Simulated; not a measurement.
# Electron–phonon scattering in TePd (P6_3/mmc), part 2 of 3

The plan: relax TePd (P6_3/mmc), check its phonons, and, if the lattice is stable, compute its Eliashberg function and ρ(T).

DFT PBEsol, scalar-relativistic, plane waves, PAW; PAW set soft_1.

So far. Step 2 (Relaxation): The largest force is now zero by symmetry and the largest stress component 0.026 GPa. Step 3 (Relaxing tightly for phonons): The largest force is now zero by symmetry and the largest stress component 9.6e-5 GPa, small enough for phonons. The relaxed cell has a = 4.157, c = 5.612 Å (conventional setting).

### 4. Resistivity: q 3×3×2, k 6×6×4, scattering 12×12×8

Phonons, couplings and the Boltzmann equation in one run.

Input file input.yaml:

```yaml
crystal:
  lattice:
    - [4.1571954573, 0.0, 0.0]
    - [-2.0785977286, 3.6002368745, 0.0]
    - [0.0, 0.0, 5.6118397894]
  atoms:
    - { symbol: Te, position: [0.3333333333, 0.6666666667, 0.25] }
    - { symbol: Te, position: [0.6666666667, 0.3333333333, 0.75] }
    - { symbol: Pd, position: [0.0, 0.0, 0.0] }
    - { symbol: Pd, position: [0.0, 0.0, 0.5] }
kpoints:
  mp_grid: { grid: [6, 6, 4] }
hamiltonian:
  xc: pbesol
  pseudopotentials: { kind: paw, paw: { folder: soft_1 }, xc_functional: pbe }
scf:
  occupations: { method: methfessel_paxton, width: 0.2 }
output:
  eigenvalues: true
phonons:
  method: dfpt
  qmesh: [3, 3, 2]
  temperatures: { t_max: 1000, t_step: 50 }
  qpath:
    path:
      - [[0.0, 0.0, 0.0], [0.5, 0.0, 0.0], [0.33333333, 0.33333333, 0.0], [0.0, 0.0, 0.0], [0.0, 0.0, 0.5], [0.5, 0.0, 0.5], [0.33333333, 0.33333333, 0.5], [0.0, 0.0, 0.5]]
      - [[0.5, 0.0, 0.5], [0.5, 0.0, 0.0]]
    npoints: 6
  electrical_resistivity:
    mesh: [12, 12, 8]
    temperatures: [20.0, 50.0, 80.0, 100.0, 150.0, 200.0, 273.0, 300.0, 400.0, 500.0, 600.0, 800.0]
  superconductivity: { mesh: [12, 12, 8] }
```

Launch:

```sh
$ dft run input.yaml --threads 16 --pin off --max-ram 92160MiB --backend cuda --events-out ev --progress --plain --runs-dir out --max-vram 78GiB
```

Numbers of over 12 decimals in the logs are rounded to 6 here.

The log of the run:

```text
Warning: phonons: the dynamical matrix that this run interpolates holds no multipole term above the dipole-dipole one, and a site of this crystal is no centre of inversion, so its interpolated transverse optical and acoustic branches and sound speeds can stay off near Gamma, and the density of states and the thermodynamics with them. What a run solves at a wave vector of phonons.qpoints, Gamma apart, where the deck admits one, is free of this, and under fd what a larger phonons.supercell samples
[...]
Crystal: 4 atoms, lattice volume = 83.992 Å³
Basis set: ecut = 420 eV, 1633 PW (Γ), exchange–correlation on 60×60×80 points (8 copies of the dense FFT grid, shifted against one another)
Bands: 41, of which v1, the nominal top of the filled ones, is band 34 counted from 1 (33 counted from 0)
Symmetry: 24 space group operations
k-points: 21 of 144
[...]
SCF iter   1: F=—  HF=-27622.803110 eV  |F-HF|=—  |Δ(HF+E_count)|=         —  Δρ=1.47e-1  dr2=2.65e1  ethr=3.10e-3  ⟨swp⟩=8.9  Hψ=3951  notcnv=0
[...]
SCF iter   2: F=—  HF=-27619.093723 eV  |F-HF|=—  |Δ(HF+E_count)|=    3.71e0  S|Δr|=    0.00e0  Δρ=6.17e-2  dr2=5.38e0  ethr=3.10e-3  ⟨swp⟩=2.7  Hψ=1861  notcnv=0  defer=21
[...]
SCF iter  12: F=-27618.100354 eV  HF=-27618.100354 eV  |F-HF|=7.28e-12  |Δ(HF+E_count)|=  7.28e-12  S|Δr|=    0.00e0  Δρ=7.10e-8  dr2=3.74e-12  ethr=1.00e-12  ⟨swp⟩=13.6  Hψ=4892  notcnv=0
SCF 1 converged in 12 iterations: F = -27618.100354 eV  dr2 = 3.74e-12
[...]
SCF iter   1: F=—  HF=-27618.100052 eV  |F-HF|=—  |Δ(HF+E_count)|=         —  Δρ=4.14e-7  dr2=9.70e-11  ethr=1.01e-7  ⟨swp⟩=3.0  Hψ=5877  notcnv=0
eigensolver tolerance schedule: the retry pair's looser diagonalisation over-reported the residual by 707339.18 of it (diagonalisation noise at an unbounded share of the residual, at the tolerance the schedule requests for it); recorded, not acted on — ethr = c·dr2/N_el stays at c = 1.0e-1
[...]
SCF iter   2: F=—  HF=-27618.100354 eV  |F-HF|=—  |Δ(HF+E_count)|=   3.02e-4  S|Δr|=    0.00e0  Δρ=4.65e-7  dr2=1.08e-10  ethr=1.00e-12  ⟨swp⟩=4.0  Hψ=2611  notcnv=0
[...]
SCF 2 converged in 5 iterations: F = -27618.100354 eV  dr2 = 1.20e-12
[...]
SCF 3 converged in 12 iterations: F = -27618.100354 eV  dr2 = 3.77e-12
[...]
SCF converged after 12 iterations
[...]
mean free path at 50 K (of a tensor a third of its trace): 48.7 nm by what each carries, 38.9 by the Fermi surface alone
  Hall coefficient in a weak field at 50 K (a third of the trace): -1.350e-11 m³/C (how far it moves between the two finest meshes is not known); by each state's relaxation time: 4.544e-13 m³/C; by a constant relaxation time: 5.124e-11 m³/C
[...]
the resistivity times a path that all electrons share, by the Fermi surface of the deck's mesh alone (a third of the trace): 1.288e-15 Ω·m²
  not converged in the mesh (λ; λ_tr; the resistivity at 20 K by 39.58 %; the resistivity at 50 K by 35.86 %; the resistivity at 80 K by 31.87 %; the resistivity at 100 K by 29.20 %; the resistivity at 150 K by 23.46 %; the resistivity at 200 K by 19.09 %; the resistivity at 273 K by 17.43 %; the resistivity at 300 K by 19.25 %; the resistivity at 400 K by 24.47 %; the resistivity at 500 K by 28.05 %; the resistivity [...]
  vibrations of 18 cells: unjudged by the run; compare a larger repeat
  the changes of the potential over all sites missed a rigid shift's by 0.00 % (the site terms' by 0.01 %)
  at the force constants' own smearing the fine mesh and the k-points of their solves give squared frequencies that differ by 49.2 % of the larger at the most, at (0, 0.3333, 0)
--- Superconductivity: potentials and phonons of a 3×3×2 supercell ---
           mesh         λ    ħω_log (meV)  μ* declared at (meV)
        12×12×8    0.9170           9.753               11.511
          6×6×4    0.5390           9.615               11.420
  λ by the species' shares of the modes' patterns: Te 0.4735, Pd 0.4435
  with the Fermi level up to 24.4 meV (the hardest mode) off, states and modes as they are: density of states 0.9654 to 2.0692 /eV of one spin and cell, λ 0.5362 to 1.1141
  transition temperature on the deck's mesh (K), isotropic and anisotropic, restricted to the Fermi surface (FSR) and over the full bandwidth (FBW), and the last with the density of states resolved in a narrower window:
        μ*   McMillan   Allen–Dynes      iso. FSR      iso. FBW    aniso. FSR    aniso. FBW  narrow window
      0.08      7.598         8.074         7.778         7.312         7.909         7.430          7.380
      0.10      6.848         7.237         6.858         6.511         6.992         6.637          6.590
      0.12      6.116         6.434         5.988         5.727         6.127         5.861          5.825
      0.13      5.759         6.046         5.574         5.344         5.714         5.480          5.452
      0.14      5.408         5.666         5.173         4.967         5.315         5.106          5.087
      0.16      4.727         4.935         4.416         4.235         4.560         4.380          4.383
      0.20      3.462         3.594         3.086         2.888         3.230         3.040          3.096
  isotope coefficients −∂ln Tc/∂ln M under μ* = 0.13, the force constants as they are, of the isotropic transitions restricted to the Fermi surface and over the full bandwidth: Te 0.212 and 0.193, Pd 0.226 and 0.206
  gaps at the Fermi level over the full bandwidth under μ* = 0.1, 1.659 K: 0.721 to 1.415 meV
[...]
not converged in the mesh (λ, the transition temperature): between neighbouring meshes, the two finest first, λ moves by 41.22 % and the anisotropic transition temperature over the full bandwidth at μ* = 0.13 by 79.37 %; converged means that the two finest part by at most 2.00 % and 5.00 %
  vibrations of 18 cells: unjudged by the run; compare a larger repeat
[...]
```

Run time: 41 s. Hardware: 1 × NVIDIA GB200 with 16 threads of Arm Neoverse V2, shared host; peak memory 4.7 GiB.

Reading the cycles: dr2 is the Hartree energy of the density residual (eV), the measure of convergence; HF is the Harris–Foulkes estimate of the energy, which meets the free energy F at convergence.

Numbers from this step:

```yaml
zero_point_energy: 0.07790 eV/cell
share_of_imaginary_modes_in_the_plain_interpolation_between_solved_wavevectors: 0
highest_frequency_solved_or_plainly_interpolated: 194.5 cm⁻¹
debye_temperature_second_moment: 208 K
resistivity_at_300_k: 24.91 μΩ cm, mean of the axes
coupling_constant_lambda: 0.917
density_of_states_at_the_fermi_level: 1.693 states/eV a spin and cell
log_mean_phonon_energy_omega_log: 9.753 meV
transport_coupling_constant_lambda_tr: 0.9676, 0.9676, 1.006 (xx, yy, zz)
drude_plasma_energy: 5.08, 5.08, 6.561 eV (xx, yy, zz)
resistivity_times_mean_free_path: 15.03, 15.03, 8.585 × 10⁻¹⁶ Ω m² (xx, yy, zz)
second_moment_phonon_energy_omega: 11.51 meV
```

The Eliashberg function α²F has structure finer than the step of the table below, so its rows give means over 2 meV, whole bins alone (the curve runs from 0.095 to 24.3 meV). Peaks (meV: height): α²F 7.0: 0.576, 9.4: 0.485, 13.1: 0.528, 14.6: 0.848, 17.4: 0.480, 18.6: 0.305; α²F tr 7.0: 0.680, 9.4: 0.488, 11.3: 0.364, 13.1: 0.601, 14.6: 0.913, 17.4: 0.440, 18.6: 0.327.

Eliashberg function α²F against phonon energy; means over each step:

```
phonon energy (meV)      α²F   α²F tr
                  2  0.00595  0.00411
                  4   0.0475   0.0517
                  6    0.236    0.278
                  8    0.364    0.377
                 10    0.266    0.266
                 12    0.332    0.373
                 14    0.511    0.592
                 16    0.343    0.305
                 18    0.252    0.249
                 20   0.0294   0.0386
                 22   0.0343   0.0359
```

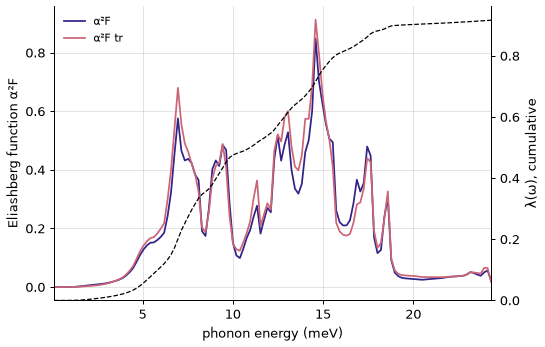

Eliashberg function α²F, plotted against phonon energy. The dashed line is the running λ.

Resistivity, by row:

```
T (K)  ρ_xx (μΩ cm)    ρ_yy    ρ_zz  ρ by Ziman's lowest order, mean  ρ by relaxation times, mean  within 2 % of the coarser mesh
   20        0.3388  0.3388  0.2003                           0.4424                       0.2927                              no
   50         3.794   3.794   2.282                            3.671                        3.209                              no
   80         7.879   7.879   4.849                            7.204                         6.64                              no
  100         10.27   10.27   6.372                            9.341                        8.647                              no
  150         15.42   15.42   9.664                            14.11                        12.96                              no
  200         19.97   19.97   12.58                            18.41                        16.75                              no
  273         26.16   26.16   16.56                            24.24                        21.91                              no
  300         28.38   28.38   17.99                            26.32                        23.76                              no
  400         36.38   36.38   23.15                            33.79                        30.42                              no
  500         44.21   44.21    28.2                            41.03                        36.94                              no
  600         51.92   51.92   33.19                            48.12                        43.37                              no
  800         67.17   67.17   43.08                            62.07                        56.09                              no
```

The run reports squared frequencies that differ by up to 49 % between the solve mesh and the fine mesh. By its own test the run is not converged in the mesh. λ = 0.917 and 24.9 μΩ cm at 300 K. The run's own test puts 19 % between its two finest meshes on the component of the resistivity at 300 K that moves most, so it is not converged. By the run's own test λ moves by 41 % between its two finest scattering meshes.

### 5. Electron–phonon run: q 3×3×2, k 9×9×6, scattering 12×12×8

The next rung changes the k mesh of the density and its response.

input.yaml, as its differences from that of step 4:

```diff
@@ -11,3 +11,3 @@
 kpoints:
-  mp_grid: { grid: [6, 6, 4] }
+  mp_grid: { grid: [9, 9, 6] }
 hamiltonian:
```

The mesh is denser.

The log of the run:

```text
[...]
Crystal: 4 atoms, lattice volume = 83.992 Å³
Basis set: ecut = 420 eV, 1633 PW (Γ), exchange–correlation on 60×60×80 points (8 copies of the dense FFT grid, shifted against one another)
Bands: 41, of which v1, the nominal top of the filled ones, is band 34 counted from 1 (33 counted from 0)
Symmetry: 24 space group operations
k-points: 48 of 486
[...]
0.12      5.602         5.872         5.443         5.805         5.587         5.969          5.944
      0.13      5.251         5.493         5.042         5.396         5.188         5.563          5.545
      0.14      4.908         5.125         4.657         4.995         4.804         5.163          5.155
      0.16      4.244         4.417         3.932         4.218         4.080         4.389          4.403
      0.20      3.027         3.133         2.674         2.801         2.820         2.971          3.036
[...]
vibrations of 18 cells: unjudged by the run; compare a larger repeat
[...]
[key lines of the parts left out:]
SCF converged after 12 iterations
```

The job ended after 42 s (1 × NVIDIA GB200 with 16 threads; peak memory 4.7 GiB).

This step gave:

```
zero point energy                                 : 0.07918 eV/cell
highest frequency, solved or plainly interpolated : 194.8 cm⁻¹
Debye temperature (second moment)                 : 210 K
resistivity at 300 K                              : 25.28 μΩ cm, mean of the axes
coupling constant λ                               : 0.875
density of states at the Fermi level              : 1.601 states/eV a spin and cell
log mean phonon energy ħω_log                     : 9.781 meV
transport coupling constant λ_tr                  : 0.9198, 0.9198, 0.964 (xx, yy, zz)
Drude plasma energy                               : 5.062, 5.062, 6.546 eV (xx, yy, zz)
resistivity times mean free path                  : 15.21, 15.21, 8.62 × 10⁻¹⁶ Ω m² (xx, yy, zz)
second-moment phonon energy ħω₂                   : 11.50 meV
```

By its own test the run is not converged in the mesh. λ = 0.875 and 25.3 μΩ cm at 300 K, against 0.917 and 24.9 in the run with q 3×3×2, k 6×6×4, scattering 12×12×8 (-4.6 % and +1.5 %). The run's own test puts 19 % between its two finest meshes on the component of the resistivity at 300 K that moves most, more than that change; on the next coarser mesh the mean ρ changes by +1.3 % between the two runs, against +1.5 % on the finest. By the run's own test λ moves by 38 % between its two finest scattering meshes.

### 6. Coupling and resistivity: q 3×3×2, k 9×9×6, scattering 18×18×12

The next rung changes the scattering mesh, which samples the Fermi surface.

input.yaml, as its differences from that of step 5:

```diff
@@ -29,4 +29,4 @@
   electrical_resistivity:
-    mesh: [12, 12, 8]
+    mesh: [18, 18, 12]
     temperatures: [20.0, 50.0, 80.0, 100.0, 150.0, 200.0, 273.0, 300.0, 400.0, 500.0, 600.0, 800.0]
-  superconductivity: { mesh: [12, 12, 8] }
+  superconductivity: { mesh: [18, 18, 12] }
```

The log of the run:

```text
[...]
Crystal: 4 atoms, lattice volume = 83.992 Å³
Basis set: ecut = 420 eV, 1633 PW (Γ), exchange–correlation on 60×60×80 points (8 copies of the dense FFT grid, shifted against one another)
Bands: 41, of which v1, the nominal top of the filled ones, is band 34 counted from 1 (33 counted from 0)
Symmetry: 24 space group operations
k-points: 48 of 486
[...]
0.12      2.649         2.730         2.446         2.448         2.583         2.582          2.580
      0.13      2.380         2.450         2.168         2.167         2.303         2.299          2.300
      0.14      2.125         2.184         1.909         1.905         2.041         2.035          2.038
      0.16      1.655         1.697         1.448         1.439         1.573         1.562          1.570
      0.20      0.896         0.916         0.750         0.733         0.853         0.835          0.850
[...]
vibrations of 18 cells: unjudged by the run; compare a larger repeat
[...]
[key lines of the parts left out:]
SCF converged after 12 iterations
```

Elapsed: 69 s, on 1 × NVIDIA GB200 with 16 threads; peak memory 4.7 GiB; 11 min of CPU time.

Numbers from this step:

```yaml
resistivity_at_300_k: 23.44 μΩ cm, mean of the axes
coupling_constant_lambda: 0.6494
density_of_states_at_the_fermi_level: 1.186 states/eV a spin and cell
log_mean_phonon_energy_omega_log: 9.686 meV
transport_coupling_constant_lambda_tr: 0.6807, 0.6807, 0.7356 (xx, yy, zz)
drude_plasma_energy: 5.28, 5.28, 6.72 eV (xx, yy, zz)
resistivity_times_mean_free_path: 13.82, 13.82, 8.119 × 10⁻¹⁶ Ω m² (xx, yy, zz)
second_moment_phonon_energy_omega: 11.43 meV
```

By its own test the run is not converged in the mesh. λ = 0.649 and 23.4 μΩ cm at 300 K, against 0.875 and 25.3 in the run with q 3×3×2, k 9×9×6, scattering 12×12×8 (-25.8 % and -7.3 %). The run's own test puts 21 % between its two finest meshes on the component of the resistivity at 300 K that moves most, more than that change.

### 7. Coupling and resistivity: q 3×3×2, k 15×15×10, scattering 24×24×12

The next rung changes the k mesh of the density and its response; the scattering mesh, which samples the Fermi surface.

input.yaml, as its differences from that of step 6:

```diff
@@ -11,3 +11,3 @@
 kpoints:
-  mp_grid: { grid: [9, 9, 6] }
+  mp_grid: { grid: [15, 15, 10] }
 hamiltonian:
@@ -29,4 +29,4 @@
   electrical_resistivity:
-    mesh: [18, 18, 12]
+    mesh: [24, 24, 12]
     temperatures: [20.0, 50.0, 80.0, 100.0, 150.0, 200.0, 273.0, 300.0, 400.0, 500.0, 600.0, 800.0]
-  superconductivity: { mesh: [18, 18, 12] }
+  superconductivity: { mesh: [24, 24, 12] }
```

The log of the run:

```text
[...]
Crystal: 4 atoms, lattice volume = 83.992 Å³
Basis set: ecut = 420 eV, 1633 PW (Γ), exchange–correlation on 60×60×80 points (8 copies of the dense FFT grid, shifted against one another)
Bands: 41, of which v1, the nominal top of the filled ones, is band 34 counted from 1 (33 counted from 0)
Symmetry: 24 space group operations
k-points: 162 of 2250
[...]
0.12      2.171         2.231         1.983         1.990         2.101         2.105          2.104
      0.13      1.925         1.976         1.734         1.739         1.849         1.851          1.852
      0.14      1.693         1.736         1.505         1.508         1.616         1.617          1.618
      0.16      1.275         1.305         1.104         1.104         1.207         1.206          1.208
      0.20      0.628         0.641         0.523         0.521         0.603         0.600          0.605
[...]
vibrations of 18 cells: unjudged by the run; compare a larger repeat
[...]
[key lines of the parts left out:]
SCF converged after 12 iterations
```

Elapsed: 1.9 min, on 1 × NVIDIA GB200 with 16 threads; peak memory 8 GiB.

Numbers from this step:

```yaml
zero_point_energy: 0.07953 eV/cell
highest_frequency_solved_or_plainly_interpolated: 195.8 cm⁻¹
debye_temperature_second_moment: 211 K
resistivity_at_300_k: 23.05 μΩ cm, mean of the axes
coupling_constant_lambda: 0.6104
density_of_states_at_the_fermi_level: 1.117 states/eV a spin and cell
log_mean_phonon_energy_omega_log: 9.68 meV
transport_coupling_constant_lambda_tr: 0.6433, 0.6433, 0.6972 (xx, yy, zz)
drude_plasma_energy: 5.326, 5.326, 6.685 eV (xx, yy, zz)
resistivity_times_mean_free_path: 13.6, 13.6, 8.095 × 10⁻¹⁶ Ω m² (xx, yy, zz)
```

Solved on the 3×3×2 mesh alone; all other wavevectors are interpolated. Phonon branches along the path, in cm⁻¹:

```
    point  branch 1  branch 2  branch 3  branch 4  branch 9  branch 10  branch 11  branch 12
        Γ         0         0         0        77       127        135        135        186
        M        48        57        72        90       124        144        150        196
        K        72        72        82        88       122        122        148        193
        Γ         0         0         0        77       127        135        135        186
        A        51        51        51        51       135        135        151        151
        L        67        67        68        68       125        125        164        164
        H        51        51        94        94       143        143        163        163
        A        51        51        51        51       135        135        151        151
jump to L        67        67        68        68       125        125        164        164
        M        48        57        72        90       124        144        150        196
```

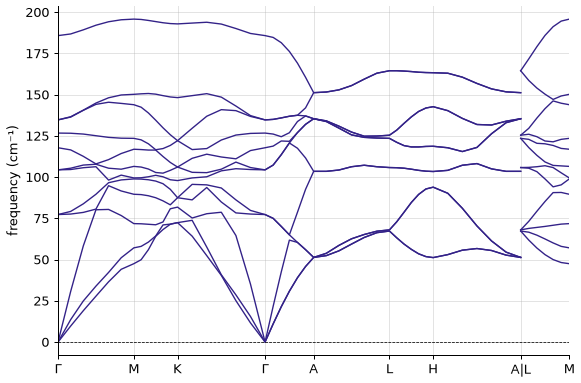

Phonon branches along the path.

By its own test the run is not converged in the mesh. λ = 0.610 and 23.1 μΩ cm at 300 K, against 0.649 and 23.4 in the run with q 3×3×2, k 9×9×6, scattering 18×18×12 (-6.0 % and -1.7 %). The run's own test puts 7 % between its two finest meshes on the component of the resistivity at 300 K that moves most, more than that change.

(Continued in part 3 of 3.)

[Logs are printed without paths, hosts, clocks, repeated set-up lines and the standing remarks that a program may print on its own settings, such as how far it seeks lower states.]

[Hosts, paths, dates, database ids (printed as entryN), source tags and the programs' standing remarks are cut or masked in the printed files.]
